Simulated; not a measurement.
**Run report: H3SeO (charge −1), single-point calculation**

H3SeO, charge −1, SMILES [OH-].[SeH2], computed with RKS PBE0-D4/def2-TZVPPD.

The geometry is a complex of two molecules. The geometry comes from this level: PBE0-D4/def2-TZVP.

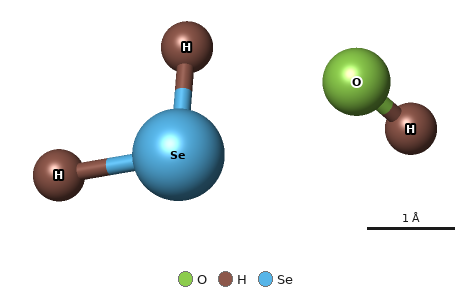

**Figure 1.** The input geometry (ball-and-stick view, seen at a tilt).

**Input file**
```yaml
crystal:
  periodic: [false, false, false]
  atoms:
    - {symbol: O, position_ang: [0.252097, 0.334903, -1.597675]}
    - {symbol: H, position_ang: [-0.255730, -0.395428, -1.963637]}
    - {symbol: Se, position_ang: [0.408170, -0.271554, 0.652941]}
    - {symbol: H, position_ang: [0.240359, -0.407313, 2.201713]}
    - {symbol: H, position_ang: [-0.644896, 0.739393, 0.706658]}
basis:
  gaussian: {orbitals: "def2-TZVPPD.json"}
total_charge: -1
hamiltonian: {xc: pbe0, dispersion: d4}
output: {orbitals: {seedname: orbitals}}
```

Launched with:
```bash
dft run in.yaml --threads 2 --pin off --events-out ev --progress --plain --max-ram 5222MiB
```

**What the program printed**
```
Functional definition: PBE0
  name "PBE0"
  cite "Adamo & Barone, J. Chem. Phys. 110, 6158 (1999) doi:10.1063/1.478522"
  cite "Perdew, Burke & Ernzerhof, Phys. Rev. Lett. 77, 3865 (1996) doi:10.1103/PhysRevLett.77.3865"
  parent pbe
  parameter a = 0.25
  parameter kappa = 0.804
  parameter beta = 0.06672455060314922
  exchange = (1 - a)*pbe_x(kappa = kappa, mu = beta*pi^2/3) + a*exact_x
  correlation = pbe_c(beta = beta)
814 factors; their error is unknown
mean field evaluation 1: about -67435.0626 eV, gradient 2.5e1 eV
mean field evaluation 2: about -67432.3093 eV, gradient 4.7e1 eV
mean field evaluation 4: about -67436.0393 eV, gradient 1.0e0 eV
mean field evaluation 8: about -67436.3360 eV, gradient 3.6e-2 eV
mean field -67436.33603006 eV, -2478.2396391145 hartree, gradient 7.6e-5 eV, S^2 0.000000; 0 other end points of the search recorded, 0 dependent functions left out
reference -67436.33607245 eV, -2478.2396406722 hartree; 23, 23 occupied and 125, 125 virtual orbitals, 814 factors
Total energy: -67436.39236693 eV, -2478.2417094560 hartree
```

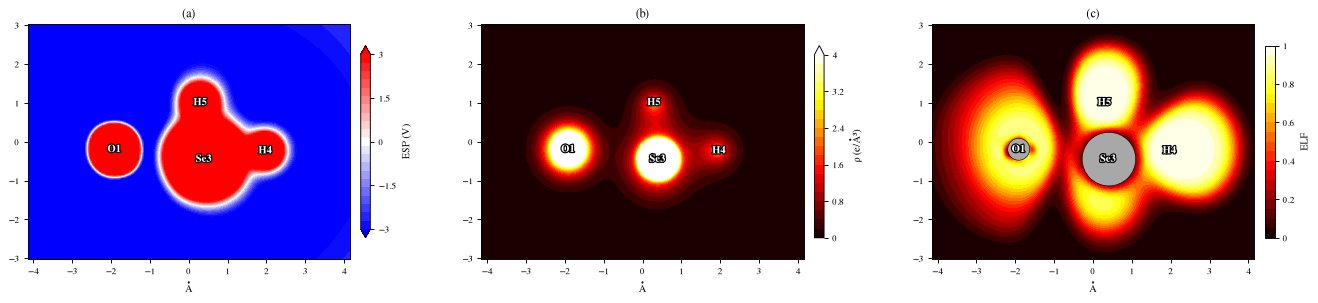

**Figure 2.** (a) molecular electrostatic potential; (b) electron density; (c) electron localisation function on the plane of atoms H4, Se3 and H5. Grey discs, where drawn, cover atomic cores. Atoms in the plane: O, Se and H. Se3···O1 (2.34 Å): ρ at the midpoint is about 0.38 e/Å³; the ELF is only about 0.30 between them. Se–H (1.46 Å): ρ at the midpoint is about 1.4 e/Å³, with its minimum of 1.2 e/Å³ about 0.9 Å from Se; the ELF climbs to about 1 towards the hydrogen, as it does in any bond to H.

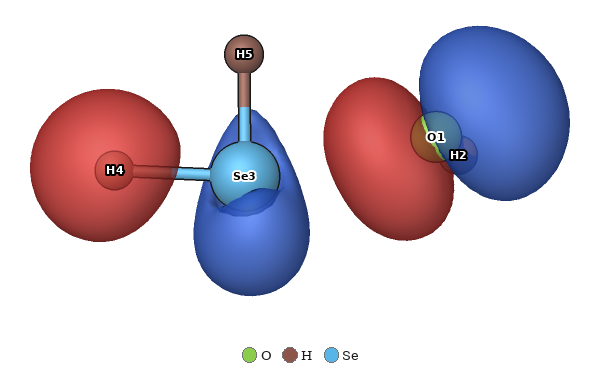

**Figure 3.** The HOMO at ±0.1 Å⁻³ᐟ² (blue and red are the two phases), seen face on. Its energy is −0.63 eV.

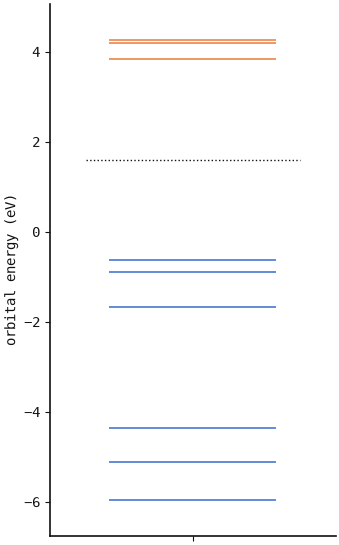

**Figure 4.** Orbital energies near the frontier; the dotted line parts filled from empty levels, and levels within 0.02 eV of each other stand side by side. Highest filled −0.63 eV, lowest empty 3.83 eV, 4.46 eV apart.

**Results in brief**

- outcome: converged
- total energy: −67436.3924 eV
- mean-field energy: −67436.3361 eV
- dispersion energy: −0.0563 eV
- SCF solution under orbital rotations: stable
- HOMO: −0.63 eV
- LUMO: 3.83 eV
- hardware: 2 threads of Arm Neoverse V1, 23 GiB of memory available, shared host
- wall time: 2.2 s (CPU time 3.8 s)
- peak memory: 0.26 GiB
